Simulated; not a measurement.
# H_i in Be₃N₂: formation energy and charge states

An H interstitial, placed at a bond centre next to N (H_i) in Be₃N₂ (P6₃/mmc), in a supercell of 120 atoms. The energies are PBEsol results of an electronic-structure code. Formation energies are given with chemical potentials of the pure elements. The solid line is the lowest formation energy, dotted lines continue each charge state, and the slope is the charge.

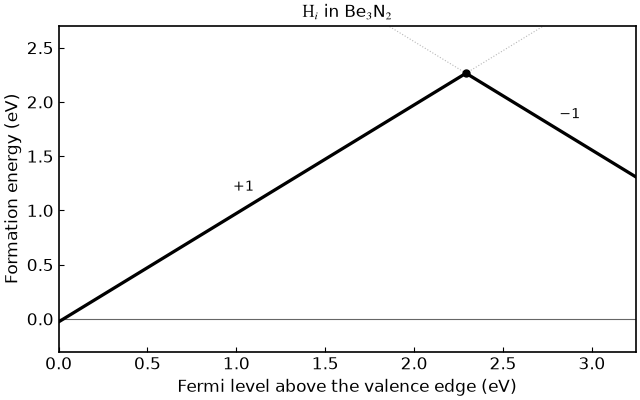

As the Fermi level rises through the gap, the lowest state goes +1 → −1. The transition level is ε(+1/−1) = 2.29 eV above the valence edge. 0 is never the lowest state: the defect goes from +1 straight to −1, which is called negative-U behaviour. The formation energy is negative below about 0.0 eV; the crystal would take up the defect until the Fermi level leaves that range.

```
charge state  formation energy at the valence edge (eV)  at the conduction edge (eV)
          +1                                      −0.03                         3.22
           0                                       3.19                         3.19
          −1                                       4.56                         1.31
```

Charge states from +1 to −1 were run. Only this site was run; in some charge states another one may be lower. The corrections for finite cell size reach 0.23 eV. PBEsol gives a gap of 3.25 eV, probably less than the measured one, and it can misplace deep levels by several tenths of an eV. H is taken from the pure element. If one of its compounds is more stable under these conditions, the defect costs more, by the same amount in every charge state. Whether Be₃N₂ takes this structure at room conditions isn't tested here.

Unless a measurement is named, the values are calculated.

Wall times in the study that this comes from, which may hold more runs than are used here, all on 4 threads of Arm Neoverse V2, shared host:

| run | level | formula | atoms | charge | k-mesh | cutoff | runs | wall time |
| --- | --- | --- | --- | --- | --- | --- | --- | --- |
| relaxation of atoms | PBEsol | Be72HN48 | 121 | -1 | 1×1×1 | 420 eV | 1 | 2.8 min |
| relaxation of atoms | PBEsol, spin-polarised | Be72HN48 | 121 | 0 | 1×1×1 | 420 eV | 1 | 5.7 min |
| relaxation of atoms | PBEsol | Be72HN48 | 121 | +1 | 1×1×1 | 420 eV | 1 | 98 s |
| relaxation of atoms | PBEsol | Be3N2 | 30 | 0 | 2×2×1 | 420 eV | 1 | 2 s |
| SCF and bands | PBEsol | Be3N2 | 10 | 0 | 11×11×3 | 420 eV | 2 | 2.2 s each |
| SCF, from a saved state | PBEsol | Be72HN48 | 121 | -1 | 2×2×2 | 420 eV | 1 | 1.7 min |
| SCF, from a saved state | PBEsol, spin-polarised | Be72HN48 | 121 | 0 | 2×2×2 | 420 eV | 2 | 3.6 to 3.7 min each |
| SCF and fields at the nuclei, from a saved state | PBEsol, spin-polarised | Be72HN48 | 121 | 0 | 2×2×2 | 420 eV | 1 | 3.5 min |
| SCF, from a saved state | PBEsol | Be72HN48 | 121 | +1 | 2×2×2 | 420 eV | 1 | 1.8 min |
| SCF | PBEsol | Be3N2 | 30 | 0 | 4×4×2 | 420 eV | 1 | 2.5 s |
| place-levels (post-processing) | PBEsol | Be72HN48 | 121 | 0 | – | – | 1 | 0.39 s |

Each time is that of one step. Some steps read the files of earlier runs, which need not all be listed here.
